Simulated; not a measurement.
# Which transitions make the dielectric constant of CdTe?

CdTe in the cubic space group F4̄3m, with a = 6.491 Å. The run used PBEsol, from independent transitions between the bands, on a mesh of 10 × 10 × 10 k-points with the bands interpolated in between, with Gaussian lines of 0.17 eV full width.

By the Kramers–Kronig relation, ε₂ at all energies fixes ε₁ at zero, which with the ions held still is ε∞.

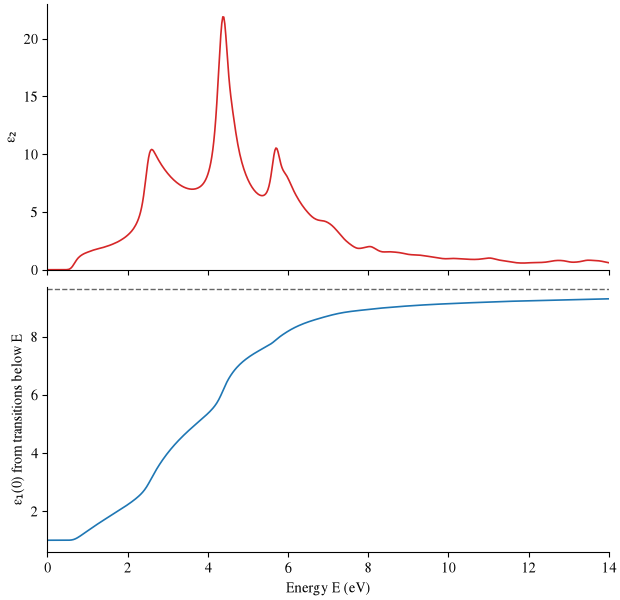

The lower curve adds up the transitions by ε₁(0) = 1 + (2/π) ∫ ε₂(E)/E dE, from zero to the energy on the axis. The dashed line marks where the run's own curve of ε₁ starts, 9.62. Half of what exceeds 1 is reached at 4.0 eV; transitions above 8 eV add 0.69. The integral ends at 9.30, so a small part comes from transitions beyond the plot. Weighted with E instead of 1/E, the same integral counts electrons: up to 14 eV it comes to 8.4 electrons for each CdTe.

Without local fields ε∞ as a rule comes out larger than with them. Excitons are missing, so measured absorption is stronger near its onset. PBEsol as a rule gives too small a gap, while the missing spin–orbit coupling, sizeable for Te, as a rule widens it.

Unless a measurement is named, the values are calculated.

Run time: 15 s on 4 threads of Arm Neoverse V2, shared host (SCF, optical response and bands, PBEsol, CdTe, 2 atoms, k-mesh 6×6×6, cutoff 420 eV, dense mesh 10×10×10).
